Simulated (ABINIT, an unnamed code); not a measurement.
# ZnS (F-43m): elastic constants by linear response

Wanted: the second derivatives of the energy of ZnS (F-43m) by strain, field and displacement.

Main program and level: ABINIT 10.8.3; DFT LDA, scalar-relativistic, plane waves, PseudoDojo norm-conserving pseudopotentials.

The database entry behind the starting cell differs from later determinations by our own check (about 0.1 % short), so it need not match the best structure at ambient conditions.

**1. Set-up**

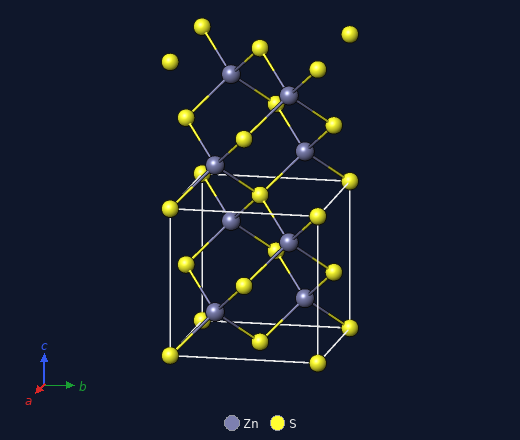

The starting structure, seen slightly off an axis (zinc blue, sulfur yellow). 1×1×2 cells are drawn. This picture shows the conventional cell, with its axes. Bonds to atoms that aren't drawn are left out. Some periodic images of atoms are drawn too.

**2. A probe with smearing**

A first run with smearing and empty bands tells whether the crystal has a gap, which decides between fixed occupations and smearing later on.

The input, probe.abi:

```
# ground state
tolvrs 1.0d-08
prtden 1
prtwf 1

# basis, mesh and filling
ecut 51.0
ecutsm 3.0
ngkpt 6 6 6
nshiftk 1
shiftk 0.0 0.0 0.0
istwfk *1
occopt 7
tsmear 0.005
nband 20
nstep 100
diemac 9.0
prtebands 0
prtgsr 0
useylm 1

# cell and atoms
acell 3*1.0 Angstrom
rprim 
    -2.702 0.0 2.702
    0.0 2.702 2.702
    -2.702 2.702 0.0
ntypat 2
znucl 30 16
natom 2
typat 1 2
xred 
    0.25 0.25 0.25
    0.0 0.0 0.0
pp_dirpath "./pseudo"
pseudos "Zn.upf, S.upf"
```

Launch:

```
$ OMP_NUM_THREADS=1 mpirun -n 8 abinit probe.abi > probe.log
```

Numbers of over 12 decimals in the logs are rounded to 6 here.

probe.abo, the main output file:

```text
[banners, grids, parts of the stress and lines that vanish by symmetry left out]
- input  file    -> probe.abi
- output file    -> probe.abo
- root for input  files -> probei
[...]
Symmetries : space group F-4 3 m (#216); Bravais cF (face-center cubic)
[...]
mpw =        4663          nfft =      110592          nkpt =          16
[...]
== DATASET  1 ==================================================================
[...]
cutoff_energies: {ecut:  51.0, pawecutdg:  -1.0, }
[...]
ETOT  1  -219.30100082157    -2.193E+02 3.324E-01 7.364E+02
 ETOT  2  -219.94956040617    -6.486E-01 5.924E-02 8.757E+02
 ETOT  3  -220.03713469382    -8.757E-02 4.072E-02 2.993E+01
 ETOT  4  -220.03851090328    -1.376E-03 1.390E-03 1.035E+01
 ETOT  5  -220.03930952793    -7.986E-04 4.572E-04 1.097E+00
 ETOT  6  -220.03942581497    -1.163E-04 3.121E-04 4.163E-03
 ETOT  7  -220.03942610087    -2.859E-07 1.258E-04 4.110E-05
 ETOT  8  -220.03942610394    -3.069E-09 9.138E-05 1.909E-06
 ETOT  9  -220.03942610411    -1.754E-10 3.881E-05 6.331E-10
 At SCF step    9       vres2   =  6.33E-10 < tolvrs=  1.00E-08 =>converged.
[...]
sigma(1 1)=  1.56090190E-04  sigma(3 2)=  0.00000000E+00
  sigma(2 2)=  1.56090190E-04  sigma(3 1)=  0.00000000E+00
  sigma(3 3)=  1.56090190E-04  sigma(2 1)=  0.00000000E+00
[...]
convergence: {deltae: -1.754E-10, res2:  6.331E-10, residm:  3.881E-05, diffor: null, }
etotal    :  -2.20039426E+02
[...]
sigma(1 1)=  1.56090190E-04  sigma(3 2)=  0.00000000E+00
  sigma(2 2)=  1.56090190E-04  sigma(3 1)=  0.00000000E+00
  sigma(3 3)=  1.56090190E-04  sigma(2 1)=  0.00000000E+00
[...]
- sigma(1 1)=  4.59233193E+00  sigma(3 2)=  0.00000000E+00
- sigma(2 2)=  4.59233193E+00  sigma(3 1)=  0.00000000E+00
- sigma(3 3)=  4.59233193E+00  sigma(2 1)=  0.00000000E+00
[...]
fcart      2.0599418373E-31 -2.0599418373E-31  6.1798255119E-31
           strten      1.5609018952E-04  1.5609018952E-04  1.5609018952E-04
================================================================================

[key lines of the parts left out:]
pressure_GPa:  -4.5923E+00
```

Elapsed: 15 s, on 8 MPI ranks of Intel Xeon Platinum 8375C at 2.90GHz (Ice Lake), shared host.

This step gave:

```yaml
volume_per_atom: 19.73 Å³
pressure: -4.592 GPa
gap_on_the_k_mesh: 1.857 eV
```

A gap of 1.9 eV opens on this mesh, so the crystal is taken as an insulator.

**3. Relaxing the cell and atoms**

The harmonic expansion needs vanishing forces, and a free crystal bears no stress, so cell and atoms are brought to rest. Stress is more sensitive to the basis than forces are: the last 3 Ha under the cutoff are smoothed with ecutsm.

The input, relax.abi:

```
# relaxation
ionmov 2
optcell 2
dilatmx 1.08
ntime 40
tolmxf 1.0d-05
tolvrs 1.0d-14
prtwf 0
prtden 0
chksymtnons 0

# basis, mesh and filling
ecut 51.0
ecutsm 3.0
ngkpt 10 10 10
nshiftk 1
shiftk 0.0 0.0 0.0
istwfk *1
occopt 1
nband 13
nstep 100
diemac 9.0
prtebands 0
prtgsr 0
useylm 1

# cell and atoms
acell 3*1.0 Angstrom
rprim 
    -2.702 0.0 2.702
    0.0 2.702 2.702
    -2.702 2.702 0.0
ntypat 2
znucl 30 16
natom 2
typat 1 2
xred 
    0.25 0.25 0.25
    0.0 0.0 0.0
pp_dirpath "./pseudo"
pseudos "Zn.upf, S.upf"
```

Launch:

```
$ OMP_NUM_THREADS=1 mpirun -n 8 abinit relax.abi > relax.log
```

relax.abo, the main output file:

```text
[banners, grids, parts of the stress and lines that vanish by symmetry left out]
- input  file    -> relax.abi
- output file    -> relax.abo
- root for input  files -> relaxi
[...]
Symmetries : space group F-4 3 m (#216); Bravais cF (face-center cubic)
[...]
mpw =        5874          nfft =      157464          nkpt =          47
[...]
== DATASET  1 ==================================================================
[...]
cutoff_energies: {ecut:  51.0, pawecutdg:  -1.0, }
[...]
ETOT  1  -211.25171698270    -2.113E+02 3.244E-01 5.458E+04
 ETOT  2  -212.09788103532    -8.462E-01 2.921E-01 1.162E+05
 ETOT  3  -218.98467773289    -6.887E+00 8.245E-02 1.569E+04
 ETOT  4  -219.57657161027    -5.919E-01 5.746E-03 7.421E+03
 ETOT  5  -219.80802521679    -2.315E-01 2.998E-03 3.529E+03
[...]
At SCF step   21       vres2   =  4.84E-17 < tolvrs=  1.00E-14 =>converged.
[...]
sigma(1 1)=  1.56729429E-04  sigma(3 2)=  0.00000000E+00
  sigma(2 2)=  1.56729429E-04  sigma(3 1)=  0.00000000E+00
  sigma(3 3)=  1.56729429E-04  sigma(2 1)=  0.00000000E+00
[...]
convergence: {deltae: -1.035E-11, res2:  4.841E-17, residm:  4.041E-17, diffor: null, }
etotal    :  -2.20039566E+02
[...]
ETOT  1  -220.01124827401    -2.200E+02 3.202E-01 4.517E+02
[...]
At SCF step   14       vres2   =  2.51E-17 < tolvrs=  1.00E-14 =>converged.
[...]
sigma(1 1)=  1.24287746E-04  sigma(3 2)=  0.00000000E+00
  sigma(2 2)=  1.24287746E-04  sigma(3 1)=  0.00000000E+00
  sigma(3 3)=  1.24287746E-04  sigma(2 1)=  0.00000000E+00
[...]
convergence: {deltae: -1.023E-12, res2:  2.512E-17, residm:  8.237E-18, diffor: null, }
etotal    :  -2.20040092E+02
[...]
ETOT  1  -219.74289744921    -2.197E+02 1.900E+01 5.191E+03
[...]
At SCF step   14       vres2   =  2.55E-15 < tolvrs=  1.00E-14 =>converged.
[...]
sigma(1 1)= -1.28958716E-05  sigma(3 2)=  0.00000000E+00
  sigma(2 2)= -1.28958716E-05  sigma(3 1)=  0.00000000E+00
  sigma(3 3)= -1.28958716E-05  sigma(2 1)=  0.00000000E+00
[...]
convergence: {deltae:  3.280E-11, res2:  2.553E-15, residm:  4.922E-18, diffor: null, }
etotal    :  -2.20040865E+02
[...]
ETOT  1  -220.03710168101    -2.200E+02 1.134E-06 5.603E+01
[...]
At SCF step   13       vres2   =  1.93E-16 < tolvrs=  1.00E-14 =>converged.
[...]
sigma(1 1)=  8.62721181E-07  sigma(3 2)=  0.00000000E+00
  sigma(2 2)=  8.62721181E-07  sigma(3 1)=  0.00000000E+00
  sigma(3 3)=  8.62721181E-07  sigma(2 1)=  0.00000000E+00
[...]
convergence: {deltae: -1.540E-11, res2:  1.927E-16, residm:  1.241E-18, diffor: null, }
etotal    :  -2.20040872E+02
[...]
ETOT  1  -220.04085770611    -2.200E+02 2.141E-08 2.129E-01
[...]
ETOT 10  -220.04087172315     5.048E-11 7.672E-17 1.675E-13
 ETOT 11  -220.04087172313     2.368E-11 2.457E-18 2.715E-15
 At SCF step   11       vres2   =  2.71E-15 < tolvrs=  1.00E-14 =>converged.
[...]
sigma(1 1)=  5.22616761E-09  sigma(3 2)=  0.00000000E+00
  sigma(2 2)=  5.22616761E-09  sigma(3 1)=  0.00000000E+00
  sigma(3 3)=  5.22616761E-09  sigma(2 1)=  0.00000000E+00
[...]
convergence: {deltae:  2.368E-11, res2:  2.715E-15, residm:  2.457E-18, diffor: null, }
etotal    :  -2.20040872E+02
[...]
At Broyd/MD step   5, gradients are converged :
[...]
sigma(1 1)=  5.22616761E-09  sigma(3 2)=  0.00000000E+00
  sigma(2 2)=  5.22616761E-09  sigma(3 1)=  0.00000000E+00
  sigma(3 3)=  5.22616761E-09  sigma(2 1)=  0.00000000E+00
[...]
- sigma(1 1)=  1.53759160E-04  sigma(3 2)=  0.00000000E+00
- sigma(2 2)=  1.53759159E-04  sigma(3 1)=  0.00000000E+00
- sigma(3 3)=  1.53759160E-04  sigma(2 1)=  0.00000000E+00
[...]
fcart     -2.1022792729E-31  2.1022792729E-31 -6.3068378186E-31
           strten      5.2261676080E-09  5.2261676063E-09  5.2261676080E-09
================================================================================

[key lines of the parts left out:]
pressure_GPa:  -1.5376E-04
Total energy (etotal) [Ha]= -2.20040871723126E+02
```

Run time: 3.1 min. Hardware: 8 MPI ranks; 25 min of CPU time.

Relaxation path:

| step | energy less that of the first step (eV) | largest force (eV/Å) | volume (Å³) |
| --- | --- | --- | --- |
| 1 | 0.0000 | 0.0000 | 39.45 |
| 2 | -0.0143 | 0.0000 | 38.90 |
| 3 | -0.0354 | 0.0000 | 36.96 |
| 4 | -0.0355 | 0.0000 | 37.13 |
| 5 | -0.0355 | 0.0000 | 37.12 |

| conventional cell, symmetrised | before | after | change |
| --- | --- | --- | --- |
| a (Å) | 5.404 | 5.295 | -2.0 % |
| b (Å) | 5.404 | 5.295 | -2.0 % |
| c (Å) | 5.404 | 5.295 | -2.0 % |
| volume (Å³/atom) | 19.73 | 18.56 | -5.9 % |

The relaxed structure:

```xyz
2
Lattice="-2.6476 0.0000 2.6476 0.0000 2.6476 2.6476 -2.6476 2.6476 0.0000" Properties=species:S:1:pos:R:3 pbc="T T T"
Zn   -1.3238    1.3238    1.3238
S     0.0000    0.0000    0.0000
```

Numbers from this step:

```yaml
volume_per_atom: 18.56 Å³
pressure: -1.54e-4 GPa
```

The volume changes by -5.9 % in this run and stands -5.9 % from the first cell.

**4. Ground state**

First-order wavefunctions inherit every error of the ground state, hence the very tight tolvrs. The mesh is shifted off Γ, since shifted meshes converge sums over the zone faster. ecutsm smooths the kinetic energy at the cutoff, which the strain response needs since the basis changes with the cell.

The input, gs.abi:

```
# ground state
tolvrs 1.0d-16
prtden 1
prtwf 1

# basis, mesh and filling
ecut 51.0
ecutsm 3.0
ngkpt 8 8 8
nshiftk 4
shiftk 
    0.5 0.5 0.5
    0.5 0.0 0.0
    0.0 0.5 0.0
    0.0 0.0 0.5
istwfk *1
occopt 1
nband 13
nstep 100
diemac 9.0
prtebands 0
prtgsr 0
useylm 1

# cell and atoms
acell 3*1.0 Angstrom
rprim 
    -2.647584895 0.0 2.647584895
    0.0 2.647584895 2.647584895
    -2.647584895 2.647584895 0.0
ntypat 2
znucl 30 16
natom 2
typat 1 2
xred 
    0.25 0.25 0.25
    0.0 0.0 0.0
pp_dirpath "./pseudo"
pseudos "Zn.upf, S.upf"
```

Launch:

```
$ OMP_NUM_THREADS=1 mpirun -n 8 abinit gs.abi > gs.log
```

gs.abo, the main output file:

```text
[banners, grids, parts of the stress and lines that vanish by symmetry left out]
- input  file    -> gs.abi
- output file    -> gs.abo
- root for input  files -> gsi
[...]
Symmetries : space group F-4 3 m (#216); Bravais cF (face-center cubic)
[...]
mpw =        4384          nfft =      110592          nkpt =          60
[...]
== DATASET  1 ==================================================================
[...]
cutoff_energies: {ecut:  51.0, pawecutdg:  -1.0, }
[...]
ETOT  1  -212.11984219617    -2.121E+02 3.565E-01 3.473E+04
 ETOT  2  -213.25980286877    -1.140E+00 2.196E-01 7.272E+04
 ETOT  3  -219.12518736280    -5.865E+00 6.779E-02 1.007E+04
 ETOT  4  -219.62195760573    -4.968E-01 3.173E-03 4.857E+03
 ETOT  5  -219.84091192170    -2.190E-01 1.081E-03 2.203E+03
[...]
ETOT 21  -220.04087347673     9.948E-13 3.264E-18 1.183E-15
 ETOT 22  -220.04087347675    -1.654E-11 5.581E-19 9.541E-18
 At SCF step   22       vres2   =  9.54E-18 < tolvrs=  1.00E-16 =>converged.
[...]
sigma(1 1)=  3.77445778E-09  sigma(3 2)=  0.00000000E+00
  sigma(2 2)=  3.77445779E-09  sigma(3 1)=  0.00000000E+00
  sigma(3 3)=  3.77445778E-09  sigma(2 1)=  0.00000000E+00
[...]
convergence: {deltae: -1.654E-11, res2:  9.541E-18, residm:  5.581E-19, diffor: null, }
etotal    :  -2.20040873E+02
[...]
sigma(1 1)=  3.77445778E-09  sigma(3 2)=  0.00000000E+00
  sigma(2 2)=  3.77445779E-09  sigma(3 1)=  0.00000000E+00
  sigma(3 3)=  3.77445778E-09  sigma(2 1)=  0.00000000E+00
[...]
- sigma(1 1)=  1.11048382E-04  sigma(3 2)=  0.00000000E+00
- sigma(2 2)=  1.11048382E-04  sigma(3 1)=  0.00000000E+00
- sigma(3 3)=  1.11048382E-04  sigma(2 1)=  0.00000000E+00
[...]
fcart     -1.0511396358E-31  5.2556981789E-31 -3.1534189073E-31
           strten      3.7744577828E-09  3.7744577863E-09  3.7744577810E-09
================================================================================

[key lines of the parts left out:]
pressure_GPa:  -1.1105E-04
```

Elapsed: 53 s, on 8 MPI ranks.

Numbers from this step:

```
pressure : -1.11e-4 GPa
```

The cell stands at -1.1e-4 GPa, close enough for phonons.

**5. Empty bands**

Empty bands on the ground state's density check that the gap assumed so far is there in this cell.

The input, gap.abi:

```
# empty bands on the ground state's density
iscf -2
getden_filepath "gso_DEN"
tolwfr 1.0d-12
nbdbuf 2
prtwf 0

# basis, mesh and filling
ecut 51.0
ecutsm 3.0
ngkpt 12 12 12
nshiftk 1
shiftk 0.0 0.0 0.0
istwfk *1
occopt 1
nband 17
nstep 100
diemac 9.0
prtebands 0
prtgsr 0
useylm 1

# cell and atoms
acell 3*1.0 Angstrom
rprim 
    -2.647584895 0.0 2.647584895
    0.0 2.647584895 2.647584895
    -2.647584895 2.647584895 0.0
ntypat 2
znucl 30 16
natom 2
typat 1 2
xred 
    0.25 0.25 0.25
    0.0 0.0 0.0
pp_dirpath "./pseudo"
pseudos "Zn.upf, S.upf"
```

Launch:

```
$ OMP_NUM_THREADS=1 mpirun -n 8 abinit gap.abi > gap.log
```

gap.abo, the main output file:

```text
[banners, grids, parts of the stress and lines that vanish by symmetry left out]
- input  file    -> gap.abi
- output file    -> gap.abo
- root for input  files -> gapi
[...]
Symmetries : space group F-4 3 m (#216); Bravais cF (face-center cubic)
[...]
mpw =        4385          nfft =      110592          nkpt =          72
[...]
== DATASET  1 ==================================================================
[...]
cutoff_energies: {ecut:  51.0, pawecutdg:  -1.0, }
[...]
-outvars: echo values of variables after computation
            acell      1.8897261259E+00  1.8897261259E+00  1.8897261259E+00 Bohr
================================================================================
```

It took 23 s on 8 MPI ranks; 3 min of CPU time.

Numbers from this step:

```yaml
gap_on_the_k_mesh: 2.129 eV
```

In this cell the gap on the mesh is 2.1 eV, direct, so fixed occupations hold.

(Part 1 of 3 ends here.)

[Host names and launcher messages were left out of these logs when they were recorded.]

[Logs are printed without paths, hosts, clocks, repeated set-up lines and the standing remarks that a program may print on its own settings, such as how far it seeks lower states.]

[Hosts, paths, dates, database ids (printed as entryN), source tags and the programs' standing remarks are cut or masked in the printed files.]
